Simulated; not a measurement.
# ReC6: one candidate of a structure search

The task: take a trial cell of ReC6 to zero force and stress.

Method: DFT PBE, scalar-relativistic, plane waves, PAW.

## (1) The starting structure

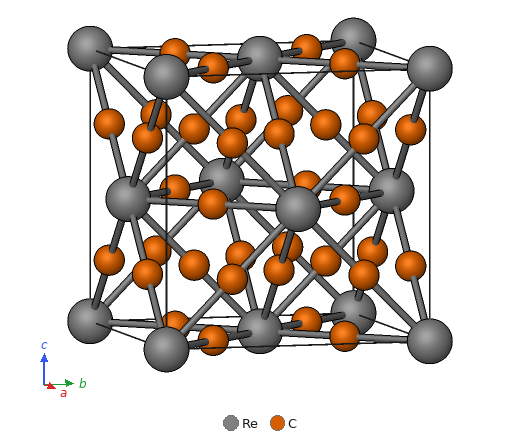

Start, viewed slightly off an axis; rhenium grey, carbon orange. Atoms on the faces are drawn again on the opposite ones. The cell drawn here is the conventional one.

As a file:

```
CELL_PARAMETERS angstrom
0.00000 3.66176 3.66176
3.66176 0.00000 3.66176
3.66176 3.66176 0.00000
ATOMIC_POSITIONS crystal
Re 0.00000 0.00000 0.00000
C 0.50000 0.50000 0.00000
C 0.50000 0.00000 0.50000
C 0.00000 0.00000 0.50000
C 0.00000 0.50000 0.00000
C 0.00000 0.50000 0.50000
C 0.50000 0.00000 0.00000
```

The cell is invented: species swapped into a database cell of Zn6Mo (Fm-3m, No. 225), with C on the Zn sites and Re on the Mo sites. Its size is a rough estimate.

## (2) Probe: one point on a coarse mesh

The input, input.yaml:

```yaml
crystal:
  lattice:
    - [0.0, 3.66176111, 3.66176111]
    - [3.66176111, 0.0, 3.66176111]
    - [3.66176111, 3.66176111, 0.0]
  atoms:
    - { symbol: Re, position: [0.0, 0.0, 0.0] }
    - { symbol: C, position: [0.5, 0.5, 0.0] }
    - { symbol: C, position: [0.5, 0.0, 0.5] }
    - { symbol: C, position: [0.0, 0.0, 0.5] }
    - { symbol: C, position: [0.0, 0.5, 0.0] }
    - { symbol: C, position: [0.0, 0.5, 0.5] }
    - { symbol: C, position: [0.5, 0.0, 0.0] }
basis:
  ecutwfc: 420
kpoints:
  mp_grid: { grid: [4, 4, 4] }
hamiltonian:
  xc: pbe
scf:
  occupations: { method: gaussian, width: 0.1 }
  lower_state_search: "off"
output:
  forces: true
  stress: true
  eigenvalues: true
```

On the command line:

```bash
$ dft run input.yaml --threads 1 --pin off --max-ram 2048MiB --backend cpu --events-out ev --progress --plain --runs-dir out
```

The program printed (excerpt; [...] marks lines left out):

```text
Warning: RAYON_NUM_THREADS=1 ignored (pool sized by the plan → 1); use --threads N
[...]
Pseudopotentials: kind: paw
Pseudopotential: Re, paw, valence charge 15, recommended cutoff 420 eV (normal), Re.paw
Pseudopotential: C, paw, valence charge 4, recommended cutoff 420 eV (normal), C.paw
Functional definition: PBE
[...]
Crystal: 7 atoms, lattice volume = 98.197 Å³
Basis set: ecut = 420 eV, 1917 PW (Γ), exchange–correlation on 72×72×72 points (8 copies of the dense FFT grid, shifted against one another)
Bands: 27, of which v1, the nominal top of the filled ones, is band 20 counted from 1 (19 counted from 0)
Symmetry: 48 space group operations
Space group: Fm-3m (ITA 225), of the structure as read, at distance tolerance 4.6e-5 Å
[...]
E sigma→0 (E₀):  -12343.246325 eV
Entropy (-TS):   -0.054474 eV (-7.782 meV/atom)
Fermi energy:    5.749903 eV
[...]
--- Forces (eV/Å), atoms counted from 1 ---
  atom   1  Re    -0.00000000     0.00000000     0.00000000
  atom   2  C      0.00000000    -0.00000000    -0.00000000
  atom   3  C      0.00000000     0.00000000     0.00000000
  atom   4  C      0.00000000    -0.00000000    -0.00000000
  atom   5  C      0.00000000    -0.00000000     0.00000000
  atom   6  C      0.00000000    -0.00000000     0.00000000
  atom   7  C      0.00000000    -0.00000000    -0.00000000
[...]
--- Stress (GPa, compression-positive) ---
      -38.629092      -0.000000       0.000000
       -0.000000     -38.629092      -0.000000
       -0.000000       0.000000     -38.629092
  P = ⅓ Tr σ = -38.6291 GPa (-386.291 kbar)
--- Band table (eV; the first three rows and the last of 8) ---
[... band rows left out ...]
[...]
```

Wall time 1.8 s (1 thread of Arm Neoverse V1, shared host); peak memory 0.32 GiB.

From the probe: pressure -38.6 GPa, largest force 0.00 eV/Å, gap on this mesh none (metal). A cheap, loose relaxation comes first.

## (3) Coarse relaxation

input.yaml, as its differences from that of step 2:

```diff
@@ -26 +26,6 @@
   eigenvalues: true
+relax:
+  adjacent_minimum: "off"
+  f_tol: 0.04
+  max_steps: 70
+  cell: { stress_tol: 0.4 }
```

On the command line:

```bash
$ dft run input.yaml --threads 1 --pin off --max-ram 2048MiB --backend cpu --events-out ev --progress --plain --runs-dir out
```

The program printed:

```text
Warning: RAYON_NUM_THREADS=1 ignored (pool sized by the plan → 1); use --threads N
Engine: dft, aarch64-unknown-linux-gnu
Pseudopotentials: kind: paw
Pseudopotential: Re, paw, valence charge 15, recommended cutoff 420 eV (normal), Re.paw
Pseudopotential: C, paw, valence charge 4, recommended cutoff 420 eV (normal), C.paw
Functional definition: PBE
  parameter kappa = 0.804
  parameter beta = 0.06672455060314922
  exchange = pbe_x(kappa = kappa, mu = beta*pi^2/3)
  correlation = pbe_c(beta = beta)
Crystal: 7 atoms, lattice volume = 98.197 Å³
Basis set: ecut = 420 eV, 1917 PW (Γ), exchange–correlation on 72×72×72 points (8 copies of the dense FFT grid, shifted against one another)
Bands: 27, of which v1, the nominal top of the filled ones, is band 20 counted from 1 (19 counted from 0)
Symmetry: 48 space group operations
Space group: Fm-3m (ITA 225), of the structure as read, at distance tolerance 4.6e-5 Å
k-points: 8 of 64
Non-local potential: Re, projectors of the file, l = 0: 3, l = 1: 2, l = 2: 2, l = 3: 1
Non-local potential: C, projectors of the file, l = 0: 2, l = 1: 2, l = 2: 1
PAW form: soft (Blöchl's): semilocal exchange-correlation on the pseudo side does not see the compensation charge
PAW one-centre angular grid: Re, 590 points (default); XC on 64 Gauss nodes
PAW one-centre angular grid: C, 110 points (default); XC on 64 Gauss nodes
Initial density: superposition of atomic densities (neutral atoms: chi_scale 0, normalization atom), corrected by the library's trained network
Initial wavefunctions: pseudopotential atomic-orbital guess
Functional: x = pbe(κ = 0.804, μ = 0.2195149727645171), c = pbe(β = 0.06672455060314922)
SCF iter   1: F=—  HF=-12343.348634 eV  |F-HF|=—  |Δ(HF+E_count)|=         —  Δρ=2.20e-2  dr2=1.04e0  ethr=1.77e-3  ⟨swp⟩=4.6  Hψ=827  notcnv=0
preconditioner: auto → LDOS  [metal: Δε(μ)=0.044 eV  Ē_g=6.298 eV  σ=0.100 eV  W_gap=0.24  n_scr=14 (ndim 8)  ℏωp=20.9 eV  f_vac=0.026  D(μ)=6.47/eV (n_scr^D=64)  β→1.0]
SCF iter   2: F=—  HF=-12343.278062 eV  |F-HF|=—  |Δ(HF+E_count)|=   7.06e-2  Δρ=8.39e-3  dr2=1.32e-1  ethr=1.77e-3  ⟨swp⟩=2.0  Hψ=311  notcnv=0  defer=3
SCF iter   3: F=—  HF=-12343.274583 eV  |F-HF|=—  |Δ(HF+E_count)|=   3.48e-3  Δρ=3.01e-3  dr2=2.13e-2  ethr=3.39e-4  ⟨swp⟩=1.8  Hψ=239  notcnv=0  defer=6
SCF iter   4: F=—  HF=-12343.273572 eV  |F-HF|=—  |Δ(HF+E_count)|=   1.01e-3  Δρ=5.29e-4  dr2=5.57e-4  ethr=5.46e-5  ⟨swp⟩=1.0  Hψ=205  notcnv=0  defer=6
SCF iter   5: F=—  HF=-12343.273546 eV  |F-HF|=—  |Δ(HF+E_count)|=   2.61e-5  Δρ=8.95e-5  dr2=1.92e-5  ethr=1.43e-6  ⟨swp⟩=1.5  Hψ=216  notcnv=0  defer=6
SCF iter   6: F=—  HF=-12343.273562 eV  |F-HF|=—  |Δ(HF+E_count)|=   1.59e-5  Δρ=3.32e-5  dr2=1.99e-6  ethr=4.93e-8  ⟨swp⟩=1.1  Hψ=213  notcnv=0  defer=4
SCF iter   7: F=—  HF=-12343.273562 eV  |F-HF|=—  |Δ(HF+E_count)|=   8.41e-8  Δρ=1.77e-5  dr2=6.31e-7  ethr=5.10e-9  ⟨swp⟩=1.4  Hψ=208  notcnv=0  defer=4
SCF iter   8: F=-12343.273562 eV  HF=-12343.273562 eV  |F-HF|=3.29e-8  |Δ(HF+E_count)|=   1.35e-8  Δρ=4.12e-6  dr2=3.71e-8  ethr=2.56e-10  ⟨swp⟩=7.0  Hψ=867  notcnv=0
SCF 1 converged in 8 iterations: F = -12343.273562 eV  dr2 = 3.71e-8
relax step   1: F+E_penalty+E_count = -12343.27356234 eV  Δ(F+E_penalty+E_count) = +0.000e0 eV  max|allowed force component| = 6.818e-30 eV/Å  Δτ_max = 0.0000 Å  P = -38.629 GPa  Ω = 98.197 Å³  (8 SCF iters, dr2 threshold 1.00e-7 eV, accepted)
Crystal: 7 atoms, lattice volume = 84.525 Å³
Basis set: ecut = 420 eV, 1639 PW (Γ), exchange–correlation on 72×72×72 points (8 copies of the dense FFT grid, shifted against one another)
Initial density: handed on by an earlier stage of this run
Initial wavefunctions: those handed on with the density
iter 1 solved again at ethr=9.81e-4 eV; its pass at ethr=3.10e-3 eV (dr2=3.83e-1 eV) is discarded
SCF iter   1: F=—  HF=-12346.770329 eV  |F-HF|=—  |Δ(HF+E_count)|=         —  Δρ=1.72e-2  dr2=3.85e-1  ethr=9.81e-4  ⟨swp⟩=1.0  Hψ=1209  notcnv=0
preconditioner: auto → LDOS  [metal: Δε(μ)=0.025 eV  Ē_g=7.030 eV  σ=0.100 eV  W_gap=0.14  n_scr=14 (ndim 8)  ℏωp=22.5 eV  f_vac=0.013  D(μ)=6.54/eV (n_scr^D=64)  β→1.0]
SCF iter   2: F=—  HF=-12346.737316 eV  |F-HF|=—  |Δ(HF+E_count)|=   3.30e-2  Δρ=1.15e-2  dr2=1.74e-1  ethr=9.81e-4  ⟨swp⟩=2.4  Hψ=334  notcnv=0
SCF iter   3: F=—  HF=-12346.723442 eV  |F-HF|=—  |Δ(HF+E_count)|=   1.39e-2  Δρ=2.61e-3  dr2=1.18e-2  ethr=4.45e-4  ⟨swp⟩=1.9  Hψ=294  notcnv=0
SCF iter   4: F=—  HF=-12346.722536 eV  |F-HF|=—  |Δ(HF+E_count)|=   9.05e-4  Δρ=6.59e-4  dr2=6.73e-4  ethr=3.02e-5  ⟨swp⟩=1.2  Hψ=241  notcnv=0
SCF iter   5: F=—  HF=-12346.722505 eV  |F-HF|=—  |Δ(HF+E_count)|=   3.14e-5  Δρ=7.16e-5  dr2=8.15e-6  ethr=1.72e-6  ⟨swp⟩=1.8  Hψ=233  notcnv=0
SCF iter   6: F=—  HF=-12346.722507 eV  |F-HF|=—  |Δ(HF+E_count)|=   2.76e-6  Δρ=3.73e-5  dr2=2.32e-6  ethr=1.79e-9  ⟨swp⟩=8.2  Hψ=1106  notcnv=0
SCF iter   7: F=-12346.722507 eV  HF=-12346.722507 eV  |F-HF|=1.78e-7  |Δ(HF+E_count)|=   4.55e-8  Δρ=1.12e-5  dr2=2.10e-7  ethr=1.79e-9  ⟨swp⟩=4.2  Hψ=703  notcnv=0
SCF 2 converged in 7 iterations: F = -12346.722507 eV  dr2 = 2.10e-7
relax step   2: F+E_penalty+E_count = -12346.72250732 eV  Δ(F+E_penalty+E_count) = -3.449e0 eV  max|allowed force component| = 2.667e-30 eV/Å  Δτ_max = 0.0000 Å  P = -41.405 GPa  Ω = 84.525 Å³  energy of the carried Pulay correction = +2.223e-2 eV  (7 SCF iters, dr2 threshold 7.00e-7 eV, accepted)
Crystal: 7 atoms, lattice volume = 72.184 Å³
Basis set: ecut = 420 eV, 1411 PW (Γ), exchange–correlation on 72×72×72 points (8 copies of the dense FFT grid, shifted against one another)
iter 1 solved again at ethr=1.56e-4 eV; its pass at ethr=3.10e-3 eV (dr2=6.06e-2 eV) is discarded
SCF iter   1: F=—  HF=-12349.826544 eV  |F-HF|=—  |Δ(HF+E_count)|=         —  Δρ=1.04e-2  dr2=6.11e-2  ethr=1.56e-4  ⟨swp⟩=1.4  Hψ=1284  notcnv=0
preconditioner: auto → Kerker (q_TF=auto, 2.462 Å⁻¹)  [metal: Δε(μ)=0.005 eV  Ē_g=7.993 eV  σ=0.100 eV  W_gap=0.03  n_scr=14 (ndim 8)  ℏωp=24.3 eV  f_vac=0.005  D(μ)=3.30/eV (n_scr^D=26)]
SCF iter   2: F=—  HF=-12349.817784 eV  |F-HF|=—  |Δ(HF+E_count)|=   8.76e-3  Δρ=5.60e-3  dr2=2.03e-2  ethr=1.56e-4  ⟨swp⟩=1.0  Hψ=216  notcnv=0
SCF iter   3: F=—  HF=-12349.813152 eV  |F-HF|=—  |Δ(HF+E_count)|=   4.63e-3  Δρ=1.17e-3  dr2=2.19e-3  ethr=5.20e-5  ⟨swp⟩=2.2  Hψ=338  notcnv=0
SCF iter   4: F=—  HF=-12349.813278 eV  |F-HF|=—  |Δ(HF+E_count)|=   1.26e-4  Δρ=4.17e-4  dr2=2.03e-4  ethr=5.61e-6  ⟨swp⟩=2.1  Hψ=338  notcnv=0
SCF iter   5: F=—  HF=-12349.813470 eV  |F-HF|=—  |Δ(HF+E_count)|=   1.92e-4  Δρ=1.16e-4  dr2=1.54e-5  ethr=5.20e-7  ⟨swp⟩=2.0  Hψ=324  notcnv=0
SCF iter   6: F=—  HF=-12349.813496 eV  |F-HF|=—  |Δ(HF+E_count)|=   2.65e-5  Δρ=2.87e-5  dr2=7.19e-7  ethr=3.94e-8  ⟨swp⟩=2.1  Hψ=335  notcnv=0
SCF iter   7: F=-12349.813497 eV  HF=-12349.813497 eV  |F-HF|=7.72e-9  |Δ(HF+E_count)|=   6.62e-7  Δρ=5.06e-6  dr2=1.42e-8  ethr=1.79e-9  ⟨swp⟩=5.2  Hψ=833  notcnv=0
SCF 3 converged in 7 iterations: F = -12349.813497 eV  dr2 = 1.42e-8
relax step   3: F+E_penalty+E_count = -12349.81349711 eV  Δ(F+E_penalty+E_count) = -3.091e0 eV  max|allowed force component| = 2.216e-30 eV/Å  Δτ_max = 0.0000 Å  P = -36.344 GPa  Ω = 72.184 Å³  energy of the carried Pulay correction = +4.536e-2 eV  (7 SCF iters, dr2 threshold 7.00e-7 eV, accepted)
[... 12 lines left out ...]
relax step   4: F+E_penalty+E_count = -12351.74780874 eV  Δ(F+E_penalty+E_count) = -1.934e0 eV  max|allowed force component| = 1.606e-30 eV/Å  Δτ_max = 0.0000 Å  P = -14.840 GPa  Ω = 61.107 Å³  energy of the carried Pulay correction = +6.919e-2 eV  (6 SCF iters, dr2 threshold 7.00e-7 eV, accepted)
[... 12 lines left out ...]
relax step   5: F+E_penalty+E_count = -12351.94357001 eV  Δ(F+E_penalty+E_count) = -1.958e-1 eV  max|allowed force component| = 2.780e-30 eV/Å  Δτ_max = 0.0000 Å  P = +1.727 GPa  Ω = 56.912 Å³  energy of the carried Pulay correction = +7.908e-2 eV  (6 SCF iters, dr2 threshold 7.00e-7 eV, accepted)
[... 13 lines left out ...]
relax step   6: F+E_penalty+E_count = -12351.94462197 eV  Δ(F+E_penalty+E_count) = -1.052e-3 eV  max|allowed force component| = 2.432e-30 eV/Å  Δτ_max = 0.0000 Å  P = -0.055 GPa  Ω = 57.292 Å³  energy of the carried Pulay correction = +7.816e-2 eV  (6 SCF iters, dr2 threshold 7.00e-7 eV, accepted)
[... 12 lines left out ...]
relax step   7: F+E_penalty+E_count = -12351.92315882 eV  Δ(F+E_penalty+E_count) = +2.146e-2 eV  max|allowed force component| = 2.244e-30 eV/Å  Δτ_max = 0.0000 Å  P = -0.432 GPa  Ω = 57.292 Å³  stress off target by 4.32e-1 GPa  SCF on the basis re-selected at this cell (its energy is not comparable with the rows above)  (6 SCF iters)
[... 14 lines left out ...]
relax step   8: F+E_penalty+E_count = -12351.92358549 eV  Δ(F+E_penalty+E_count) = -4.267e-4 eV  max|allowed force component| = 2.132e-30 eV/Å  Δτ_max = 0.0000 Å  P = +0.002 GPa  Ω = 57.199 Å³  energy of the carried Pulay correction = +3.022e-4 eV  (6 SCF iters, dr2 threshold 4.67e-7 eV, accepted)
iter 1 solved again at ethr=1.02e-7 eV; its pass at ethr=3.10e-3 eV (dr2=3.99e-5 eV) is discarded
SCF iter   1: F=—  HF=-12351.923404 eV  |F-HF|=—  |Δ(HF+E_count)|=         —  Δρ=7.31e-6  dr2=4.64e-9  ethr=1.02e-7  ⟨swp⟩=4.0  Hψ=1520  notcnv=0
eigensolver tolerance schedule: the retry pair's looser diagonalisation over-reported the residual by 8582.71 of it (diagonalisation noise at 0.39 of the residual, at the tolerance the schedule requests for it); recorded, not acted on — ethr = c·dr2/N_el stays at c = 1.0e-1
preconditioner: auto → none  [insulator: Δε(μ)=0.528 eV  Ē_g=9.769 eV  σ=0.100 eV  W_gap=0.59  n_scr=14 (ndim 8)  ℏωp=27.3 eV  f_vac=0.003  D(μ)=4.99/eV (n_scr^D=58)  ε∞_Penn≈8.8]
SCF iter   2: F=—  HF=-12351.923413 eV  |F-HF|=—  |Δ(HF+E_count)|=   9.15e-6  Δρ=3.77e-6  dr2=1.04e-9  ethr=1.19e-11  ⟨swp⟩=3.5  Hψ=508  notcnv=0
iter 3 did not close the SCF: its close was put off for the readings that it lacked (scf_convergence_deferred on its scf_iter line)
SCF iter   3: F=-12351.923413 eV  HF=-12351.923413 eV  |F-HF|=1.51e-10  |Δ(HF+E_count)|=   3.15e-9  Δρ=7.81e-7  dr2=5.52e-11  ethr=2.66e-12  ⟨swp⟩=2.4  Hψ=363  notcnv=0
iter 4 did not close the SCF: its close was put off for the readings that it lacked (scf_convergence_deferred on its scf_iter line)
SCF iter   4: F=-12351.923413 eV  HF=-12351.923413 eV  |F-HF|=0.00e0  |Δ(HF+E_count)|=  1.53e-10  Δρ=1.22e-7  dr2=3.20e-12  ethr=1.00e-12  ⟨swp⟩=1.0  Hψ=216  notcnv=0
iter 5 did not close the SCF: its close was put off for the readings that it lacked (scf_convergence_deferred on its scf_iter line)
SCF iter   5: F=-12351.923413 eV  HF=-12351.923413 eV  |F-HF|=3.64e-12  |Δ(HF+E_count)|=  3.64e-12  Δρ=1.69e-8  dr2=7.65e-14  ethr=1.00e-12  ⟨swp⟩=1.0  Hψ=216  notcnv=0
iter 6 did not close the SCF: its close was put off for the readings that it lacked (scf_convergence_deferred on its scf_iter line)
SCF iter   6: F=-12351.923413 eV  HF=-12351.923413 eV  |F-HF|=1.82e-12  |Δ(HF+E_count)|=  1.82e-12  Δρ=1.96e-9  dr2=9.02e-16  ethr=1.00e-12  ⟨swp⟩=1.0  Hψ=216  notcnv=0
SCF iter   7: F=-12351.923413 eV  HF=-12351.923413 eV  |F-HF|=3.64e-12  |Δ(HF+E_count)|=  5.46e-12  Δρ=5.15e-10  dr2=2.07e-16  ethr=1.00e-12  ⟨swp⟩=1.1  Hψ=479  notcnv=0
SCF 9 converged in 7 iterations: F = -12351.923413 eV  dr2 = 2.07e-16
relax step   9: F+E_penalty+E_count = -12351.92341335 eV  Δ(F+E_penalty+E_count) = +1.721e-4 eV  max|allowed force component| = 2.000e-30 eV/Å  Δτ_max = 0.0000 Å  P = -0.002 GPa  Ω = 57.199 Å³  stress off target by 2.15e-3 GPa  SCF on the basis re-selected at this cell (its energy is not comparable with the rows above)  (7 SCF iters)
basis re-selected at this cell: Δ(F+E_penalty+E_count) = +1.721e-4 eV, ΔP = -0.005 GPa vs the last step (what re-selecting the basis moved, of the pressure what is left beyond the Pulay correction that the steps carried, after the strain that the cell walked since its last selection, with what the two solves' SCF thresholds leave and, on support functions, any second-order correction that the steps lacked; it is no measure of the basis error at this ecutwfc). This SCF's stress stands 2.15e-3 GPa from its target on what of the cell is left free (relax.cell.stress_tol is 4.00e-1 GPa) and its largest allowed force component is 2.00e-30 eV/Å (relax.f_tol is 4.00e-2 eV/Å): within both
SCF converged after 7 iterations
Free energy (F): -12351.923413 eV
Harris-Foulkes:  -12351.923413 eV  (|F-HF|=3.64e-12)
Internal energy: -12351.898471 eV  (E = F + TS)
E sigma→0 (E₀):  -12351.910942 eV
Entropy (-TS):   -0.024942 eV (-3.563 meV/atom)
Fermi energy:    14.051519 eV
--- Per-component energies (eV) ---
  E_band       = -88.035247
  E_kinetic    = 1035.242418
  E_local      = -1600.740147  (includes V_loc(G=0)·N_el)
  E_nonlocal   = 212.133290
  E_hartree    = 544.420600
  E_xc         = -685.355334
  E_vxc        = -652.395973  (∫ρ·V_xc dr)
  E_paw        = -9244.926495  (= ΣΔE_a)
  E_vpaw       = -171.115985  (= ΣTr[D̂ρ^β])
  E_aug_tail   = -0.000050  (compensation charges beyond the density's cutoff)
  E_ewald      = -2612.672754
  E_smearing   = -0.024942  (= −TS)
  E_closure    = -0.000000  (closes the sum)
  Σ components = -12351.923413   (vs F -12351.923413, Δ=0.00e0)
--- Forces (eV/Å), atoms counted from 1 ---
  atom   1  Re    -0.00000000    -0.00000000    -0.00000000
  atom   2  C      0.00000000    -0.00000000    -0.00000000
  atom   3  C      0.00000000    -0.00000000    -0.00000000
  atom   4  C      0.00000000    -0.00000000     0.00000000
  atom   5  C      0.00000000     0.00000000     0.00000000
  atom   6  C      0.00000000     0.00000000     0.00000000
  atom   7  C      0.00000000    -0.00000000    -0.00000000
  max |Σ_I F_I| component: 7.82e-30 eV/Å
--- Stress (GPa, compression-positive) ---
       -0.002149       0.000000       0.000000
        0.000000      -0.002149       0.000000
        0.000000       0.000000      -0.002149
  P = ⅓ Tr σ = -0.0021 GPa (-0.021 kbar)
--- Band table (eV; the first three rows and the last of 8) ---
  k-point 0: bands = ["-67.4321", "-29.3983", "-29.3983", "-29.3983", "-3.6885", "3.0850", "3.0850", "3.0850", "5.1532", "6.5089", "6.5089", "7.9939", "7.9939", "7.9939", "8.8813", "8.8813", "8.8813", "15.7392", "15.7392", "15.7392", "15.7893", "15.7893", "15.7893", "16.1925", "16.1925", "19.7352", "20.1631"]
  k-point 1: bands = ["-67.4321", "-29.4011", "-29.3983", "-29.3983", "-3.0144", "1.2316", "3.3415", "3.3415", "5.5268", "5.5268", "6.1578", "7.2663", "7.9280", "7.9280", "9.3048", "10.9628", "10.9628", "12.8048", "12.8048", "16.0389", "16.0389", "16.1603", "16.4744", "18.0730", "18.3482", "18.3482", "19.6010"]
  k-point 2: bands = ["-67.4321", "-29.4040", "-29.3983", "-29.3983", "-1.6133", "-0.6353", "3.5880", "3.5880", "5.0187", "5.1026", "5.1026", "7.4130", "7.7106", "7.7106", "11.5031", "11.5031", "12.3791", "14.0125", "14.0125", "14.0352", "15.8149", "15.8149", "16.2204", "16.2204", "16.8383", "17.0733", "18.7152"]
  k-point 7: bands = ["-67.4322", "-29.4016", "-29.4016", "-29.3996", "-0.1698", "-0.1698", "0.9369", "1.7786", "4.9386", "4.9386", "6.9729", "7.2446", "8.0016", "11.0783", "11.0783", "11.7391", "12.1273", "12.6371", "12.6371", "13.6496", "15.3346", "16.0108", "16.0108", "17.0697", "17.1451", "17.9212", "18.8911"]
--- Relaxed structure (7 steps of the walk, 7 accepted, 2 SCFs on fresh bases) ---
  F+E_penalty+E_count = -12351.92341335 eV   max|allowed force component| = 2.000e-30 eV/Å   (the final SCF, on the basis selected at the relaxed cell)
  cell:  # Å, volume = 57.1994 Å³
    - [-4.5849889194652984e-33, 3.058115543968512, 3.0581155439685124]
    - [3.0581155439685124, 1.6042460397138866e-33, 3.0581155439685124]
    - [3.0581155439685124, 3.058115543968512, -2.549178801223057e-34]
  atoms:
    - { symbol: Re, position: [-1.7854762861445087e-35, 2.3235650299140356e-35, 1.8989640939211443e-35] }
    - { symbol: C, position: [0.5, 0.5, 0.0] }
    - { symbol: C, position: [0.5, 0.0, 0.5] }
    - { symbol: C, position: [-2.061443893766521e-35, -2.061443893766521e-35, 0.5] }
    - { symbol: C, position: [0.0, 0.5, 0.0] }
    - { symbol: C, position: [0.0, 0.5, 0.5] }
    - { symbol: C, position: [0.5, 0.0, 0.0] }
```

It took 13 s on 1 thread of Arm Neoverse V1, shared host; peak memory 0.34 GiB.

Relaxation path:

```csv
step,energy from step 1 (eV/cell),largest force component (eV/Å),pressure (GPa),volume (Å³)
1,0.0000,0.0000,-38.63,98.20
2,-3.4489,0.0000,-41.40,84.52
3,-6.5399,0.0000,-36.34,72.18
4,-8.4742,0.0000,-14.84,61.11
5,-8.6700,0.0000,1.73,56.91
6,-8.6711,0.0000,-0.05,57.29
7,-8.6496,0.0000,-0.43,57.29
8,-8.6500,0.0000,0.00,57.20
9,-8.6499,0.0000,0.00,57.20
```

Step 1 is the start. Steps 7, 9 each repeat the geometry before them on a plane-wave basis chosen anew, so the energy can jump there without any move.

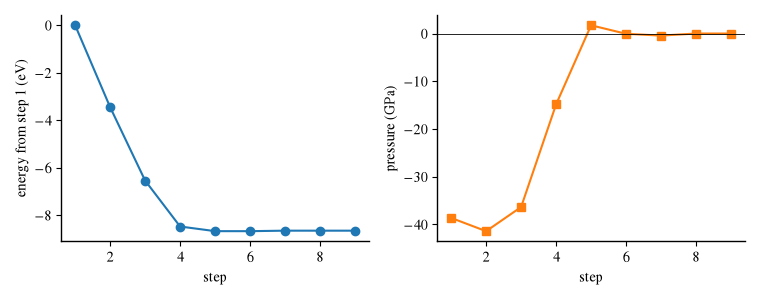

Energy and pressure along the relaxation.

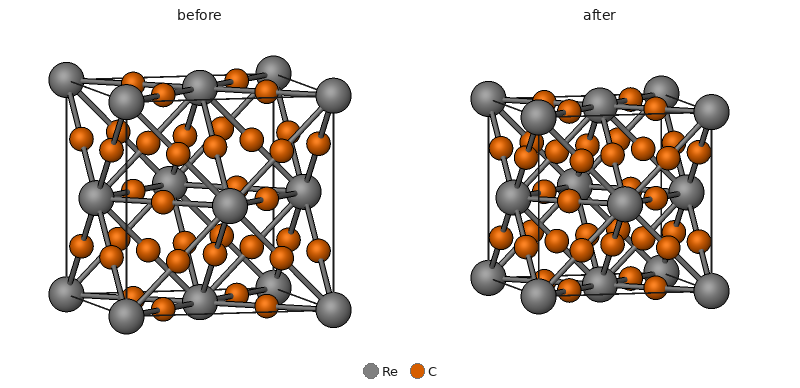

The structure before (left) and after (right) the relaxation, drawn at the same scale.

Lengths and angles in the start's conventional setting:

|  | before | after | change |
| --- | --- | --- | --- |
| a (Å) | 7.324 | 6.116 | -16.5 % |
| b (Å) | 7.324 | 6.116 | -16.5 % |
| c (Å) | 7.324 | 6.116 | -16.5 % |
| volume (Å³/atom) | 14.03 | 8.17 | -41.8 % |
| shortest distance (Å) | 2.589 | 2.162 | -16.5 % |
| space group (0.01 Å) | Fm-3m | Fm-3m | same |

The run keeps the 48 symmetry operations of the start, so it could not have lowered the symmetry.

(Continued in part 2 of 3.)
